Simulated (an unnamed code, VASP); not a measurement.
## Cross-check of SmS between VASP and the unnamed code

Aim: how closely do two programs agree when they are given the same cell, functional and k mesh?

Main program and level: unnamed code; plane waves, with VASP 6.6.1 beside it; zone-centre phonons at LDA, DFT+U and relaxation of cell and atoms at PBEsol, DFT+U.

In doubt: a part-filled 4f shell, where there is one, can sit in one of many states, so energies may not be the lowest and differences between runs may mislead; derivatives with an open 4f shell can jump between states, which bears on forces and vibrations.

**1. Starting point**

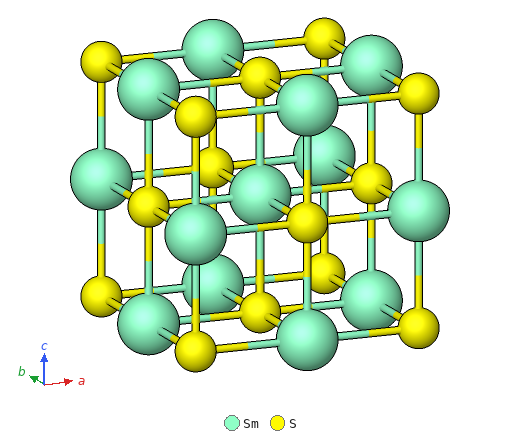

The starting structure, seen slightly off an axis (samarium green, sulfur yellow). This picture shows the conventional cell, with its axes. Some periodic images of atoms are drawn too.

**2. The unnamed code: zone-centre phonons, LDA, DFT+U**

The unnamed code runs on its default PAW (the set named soft_2) files.

Second derivatives magnify differences that forces hide, and they need a tight electronic threshold.

The input, input.yaml:

```yaml
crystal:
  lattice:
    - [0.0, 2.8310008525, 2.8310008525]
    - [2.8310008525, 0.0, 2.8310008525]
    - [2.8310008525, 2.8310008525, 0.0]
  atoms:
    - { symbol: Sm, position: [0.5, 0.5, 0.5], spin: 5.0 }
    - { symbol: S, position: [0.0, 0.0, 0.0] }
hamiltonian:
  xc: lda
  pseudopotentials: { kind: paw }
  hubbard: { sites: [{ species: Sm, l: f, u_eff: 6.0 }] }
magnetization:
  spin_polarized: true
kpoints:
  mp_grid: { grid: [14, 14, 14] }
scf:
  occupations: { method: methfessel_paxton, width: 0.15 }
phonons:
  method: dfpt
  qpoints: [[0, 0, 0]]
```

Started as:

```console
dft run input.yaml --threads 4 --pin off --max-ram 9216MiB --backend cpu --events-out ev --progress --plain --runs-dir out
```

Numbers of over 12 decimals in the logs are rounded to 6 here.

What it wrote:

```text
Sm: projections on atomic orbitals take those of the free atom [Kr 4d10] 4f6 5s2 5p6 5d0 6s2, of charge +0.00 (hamiltonian.pseudopotentials.projection_atoms); the dataset's partial waves leave at most 1.0e-3 of an orbital's norm unspanned inside its sphere
S: projections on atomic orbitals take those of the free atom [Ne] 3s2 3p4, of charge +0.00 (hamiltonian.pseudopotentials.projection_atoms); the dataset's partial waves leave at most 1.6e-7 of an orbital's norm unspanned inside its sphere
band count auto-derived: 19, from the close of a first SCF at 18 (N_el = 22.0; filled up to band 11; 18 by the electrons, moments and atoms)
Engine: dft, x86_64-unknown-linux-gnu
Pseudopotentials: kind: paw
Pseudopotential: Sm, paw, valence charge 16, recommended cutoff 420 eV (normal), Sm.paw
Pseudopotential: S, paw, valence charge 6, recommended cutoff 420 eV (normal), S.paw
Functional definition: SPW92
  exchange = slater_x
  correlation = pw_c
Crystal: 2 atoms, lattice volume = 45.378 Å³
Basis set: ecut = 420 eV, 893 PW (Γ), exchange–correlation on 54×54×54 points (8 copies of the dense FFT grid, shifted against one another)
Bands: 22, of which v1, the nominal top of the filled ones, is band 11 counted from 1 (10 counted from 0)
Symmetry: 48 space group operations
Space group: Fm-3m (ITA 225), of the structure as read, at distance tolerance 3.6e-5 Å
Magnetic group: BNS 225.116 (UNI 1618), of the structure as read, at distance tolerance 3.6e-5 Å
k-points: 104 of 2744
Non-local potential: Sm, projectors of the file, l = 0: 3, l = 1: 2, l = 2: 2, l = 3: 3
Non-local potential: S, projectors of the file, l = 0: 2, l = 1: 2, l = 2: 2
PAW form: soft (Blöchl's): semilocal exchange-correlation on the pseudo side does not see the compensation charge
PAW frozen core: Sm, regenerated for the run's functional, and the local potential with it (the file was generated under x = pbe(κ = 0.804, μ = 0.219515), c = pbe(β = 0.066725))
PAW frozen core: S, regenerated for the run's functional, and the local potential with it (the file was generated under x = pbe(κ = 0.804, μ = 0.219515), c = pbe(β = 0.066725))
PAW one-centre angular grid: Sm, 590 points (default); XC on 64 Gauss nodes
PAW one-centre angular grid: S, 110 points (default); XC on 64 Gauss nodes
Initial density: superposition of atomic densities (chi_scale 0.1, normalization cell, long waves kept (reshape's long-wave potential 0.00 eV rms))
Initial wavefunctions: pseudopotential atomic-orbital guess
Functional: x = slater, c = lda
Symmetry: 12 space group operations
k-points: 288 of 2744
Initial density: handed on by an earlier stage of this run
SCF 1 converged in 6 iterations: F = -8921.579385 eV  dr2 = 6.59e-8
  greatest PAW one-centre occupation: 0.990 electrons in one spin orbital (limit 2), on the Sm atom at site 0 (counted from 0), in its partial waves of l = 0
Bands: 19, of which v1, the nominal top of the filled ones, is band 11 counted from 1 (10 counted from 0)
k-points: 744 of 2744 (irreducible under 2 space group operations, time reversal used)
Initial density: read from a saved state, or passed on in memory by an earlier SCF of this step, an earlier step, the calling program or the single point that the run made first
Stability of the state it starts from, as read at its close in the collinear treatment: not read, because cold or Methfessel-Paxton smearing, or corrected tetrahedra, fill the levels in a way that the test cannot read (fill_not_monotonic); nothing settles its magnetic order
Starting moments: Σ|m| = 5 μB on 1 of 2 sites; this step starts from the density that it was given
iter 1 solved again at ethr=6.68e-8 eV; its pass at ethr=3.10e-3 eV (dr2=1.47e-5 eV) is discarded
SCF iter   1: F=—  HF=-8921.579386 eV  |F-HF|=—  |Δ(HF+E_count)|=         —  Δρ=6.37e-6 (↑6.37e-6 ↓6.02e-6)  dr2=6.59e-8  dr2_m=2.60e-9  M=5.999 μB ∫|m|=6.123 μB  β_m=0.30  ethr=6.68e-8  ⟨swp⟩=2.8  Hψ=220063  notcnv=0
preconditioner: auto → Kerker (q_TF=auto, 2.418 Å⁻¹)  [metal: Δε(μ)=0.021 eV  Ē_g=13.628 eV  σ=0.150 eV  W_gap=0.12  n_scr=14 (ndim 8)  ℏωp=24.7 eV  f_vac=0.000  D(μ)=0.14/eV (n_scr^D=0)]
spin=Collinear: Kerker preconditioning applied to the charge; magnetization (m = ρ↑ − ρ↓) channel mixes plain (no charge-response kernel on spin).
SCF iter   2: F=—  HF=-8921.579385 eV  |F-HF|=—  |Δ(HF+E_count)|=   7.17e-8  S|Δr|=    0.00e0  Δρ=4.98e-6 (↑4.98e-6 ↓4.68e-6)  dr2=3.81e-8  dr2_m=3.07e-9  M=5.999 μB ∫|m|=6.123 μB  β_m=0.65  ethr=3.00e-10  ⟨swp⟩=1.7  Hψ=38113  notcnv=0
SCF iter   3: F=—  HF=-8921.579385 eV  |F-HF|=—  |Δ(HF+E_count)|=   1.82e-8  S|Δr|=    0.00e0  Δρ=3.20e-6 (↑3.20e-6 ↓2.13e-6)  dr2=1.28e-8  dr2_m=8.89e-10  M=5.999 μB ∫|m|=6.123 μB  β_m=0.82  ethr=1.73e-10  ⟨swp⟩=1.5  Hψ=32747  notcnv=0
SCF iter   4: F=—  HF=-8921.579386 eV  |F-HF|=—  |Δ(HF+E_count)|=   2.11e-8  S|Δr|=    0.00e0  Δρ=1.88e-6 (↑1.88e-6 ↓8.04e-7)  dr2=1.01e-9  dr2_m=4.72e-10  M=5.999 μB ∫|m|=6.123 μB  β_m=0.91  ethr=5.80e-11  ⟨swp⟩=2.0  Hψ=44393  notcnv=0
SCF iter   5: F=—  HF=-8921.579386 eV  |F-HF|=—  |Δ(HF+E_count)|=   6.92e-9  S|Δr|=    0.00e0  Δρ=2.34e-6 (↑2.34e-6 ↓2.64e-7)  dr2=1.52e-9  dr2_m=6.04e-10  M=5.999 μB ∫|m|=6.123 μB  β_m=0.96  ethr=4.59e-12  ⟨swp⟩=2.1  Hψ=44121  notcnv=0
SCF iter   6: F=—  HF=-8921.579386 eV  |F-HF|=—  |Δ(HF+E_count)|=   1.36e-8  S|Δr|=    0.00e0  Δρ=1.55e-6 (↑1.55e-6 ↓5.51e-7)  dr2=1.38e-9  dr2_m=2.43e-10  M=5.999 μB ∫|m|=6.123 μB  β_m=0.98  ethr=4.59e-12  ⟨swp⟩=2.5  Hψ=47575  notcnv=0
SCF iter   7: F=—  HF=-8921.579386 eV  |F-HF|=—  |Δ(HF+E_count)|=   1.46e-9  S|Δr|=    0.00e0  Δρ=6.44e-7 (↑6.44e-7 ↓1.98e-7)  dr2=2.07e-10  dr2_m=3.67e-11  M=5.999 μB ∫|m|=6.123 μB  β_m=0.99  ethr=4.59e-12  ⟨swp⟩=2.0  Hψ=44376  notcnv=0
SCF iter   8: F=-8921.579386 eV  HF=-8921.579386 eV  |F-HF|=3.64e-12  |Δ(HF+E_count)|=  2.91e-11  S|Δr|=    0.00e0  Δρ=7.63e-8 (↑7.63e-8 ↓3.52e-8)  dr2=4.54e-12  dr2_m=4.77e-13  M=5.999 μB ∫|m|=6.123 μB  ethr=1.00e-12  ⟨swp⟩=4.2  Hψ=126355  notcnv=0
SCF 2 converged in 8 iterations: F = -8921.579386 eV  dr2 = 4.54e-12
this state was not tested for a lower state beside it, because cold or Methfessel-Paxton smearing, or corrected tetrahedra, fill the levels in a way that the test cannot read (fill_not_monotonic; see scf.lower_state_search)
DFPT response loops at Γ: preconditioner auto → Kerker (q_TF=auto, 2.418 Å⁻¹) (partly filled bands, converged f_vac=0.000); β = 1.00, the filter's whole step (`scf.mixing.beta` (0.30) is not read by the response loops under this deck's `scf.mixing.preconditioner`; to damp them name `kerker` or `kerker_dos`, under which they read `scf.mixing.beta`, and type it under 1.00, their step now; both keys bind the ground state too); Broyden in place of MSR1
SCF converged after 8 iterations
Magnetization: 5.9992 μB (13.9996 up, 8.0004 down)
Absolute magnetization: 6.1230 μB (∫|ρ↑−ρ↓|, with the PAW one-centre terms)
Spin contamination: 0.0120 ħ² per cell (⟨S²⟩ above its minimum at these occupations)
Per-site moments (μB) at R_I (Å): [(5.757850, 1.167788), (-0.054751, 1.167788)]
Free energy (F): -8921.579386 eV
Harris-Foulkes:  -8921.579386 eV  (|F-HF|=3.64e-12)
Internal energy: -8921.579547 eV  (E = F + TS)
E sigma→0 (E₀):  -8921.579426 eV
Entropy (-TS):   0.000162 eV (0.081 meV/atom)
Fermi energy:    11.204301 eV
--- Per-component energies (eV) ---
  E_band       = 20.512872
  E_kinetic    = 444.683218
  E_local      = -1597.896497  (includes V_loc(G=0)·N_el)
  E_nonlocal   = 447.566731
  E_hartree    = 629.362041
  E_xc         = -271.928152
  E_vxc        = -281.126593  (∫ρ·V_xc dr)
  E_hubbard    = 0.352451  (on-site DFT+U / exact-exchange correction)
  E_vhub       = -17.109274  (the Hubbard potential's part of the band-sum identity)
  E_paw        = -6606.409269  (= ΣΔE_a)
  E_vpaw       = -234.328754  (= ΣTr[D̂ρ^β])
  E_aug_tail   = 0.000001  (compensation charges beyond the density's cutoff)
  E_ewald      = -1968.453375
  E_core_change = 1.143303  (= ΣΔE_core)
  E_smearing   = 0.000162  (= −TS)
  E_closure    = 0.000000  (closes the sum)
  Σ components = -8921.579386   (vs F -8921.579386, Δ=0.00e0)
--- Band table (eV; the first three rows and the last of 1488) ---
  k-point 0 ↑: bands = [... 7 lower, 9.4464, 10.1044, 10.2095, 10.3265, 10.3265, 11.4559, 11.4559, 12.9334, ... 4 higher]
  k-point 1 ↑: bands = [... 7 lower, 9.3044, 10.1027, 10.1938, 10.3058, 10.3230, 11.2517, 11.2941, 13.0433, ... 4 higher]
  k-point 2 ↑: bands = [... 7 lower, 8.9701, 10.1041, 10.1519, 10.2536, 10.3142, 10.9159, 10.9845, 13.2424, ... 4 higher]
  k-point 743 ↓: bands = [... 7 lower, 8.4602, 13.5550, 16.0374, 17.6790, 17.8393, 18.1593, 19.0114, 19.4201, ... 4 higher]
Occupation matrices written to <dir>
--- Phonons (Γ-DFPT): 2 representative perturbations + reference, on 744 of 2744 k-points (Σ response iterations 13) ---
  k mesh reduced under 2 symmetry operations, with k and −k counted as one. Each operation leaves every solved perturbation unchanged. A smaller set is not considered because the run has a Hubbard term
  ASR residual: 4.132e-5 → 0.000e0 eV/Å²; symmetrization residual: 3.147e-6 eV/Å²
  ASR residual per site (eV/Å²): 1.68e-5 4.13e-5
  Γ frequencies (cm⁻¹): 0.00 0.00 0.00 221.92 221.92 231.11
  non-analytic LO–TO correction: not included (Born effective charges unavailable; polar crystals: no LO–TO splitting at Γ)
--- Phonons (arbitrary-q DFPT): 1 explicit q-point ---
  q = [0, 0, 0] (of the zone-centre solve; hermiticity 1.28e-6, symmetrization 2.46e-13): -0.00 -0.00 -0.00 221.92 221.92 231.11
  sum rule: each row above includes the acoustic sum rule's correction from the zone centre's row sums; it moved no ω² by more than (0.62 cm⁻¹)²
```

The job ended after 3.3 min (4 threads of Intel Xeon at 2.60GHz (Ice Lake), shared host; peak memory 3.1 GiB; 10 min of CPU time).

The column dr2 measures how far the density is from self-consistency, as an energy; F and HF (Harris–Foulkes) agree once it is small.

[end of part 1 of 3]

[Lines on the potential files, build, host, timing and source positions are cut from VASP's logs without a mark.]

[Logs are printed without paths, hosts, clocks, repeated set-up lines and the standing remarks that a program may print on its own settings, such as how far it seeks lower states.]

[Hosts, paths, dates, database ids (printed as entryN), source tags and the programs' standing remarks are cut or masked in the printed files.]
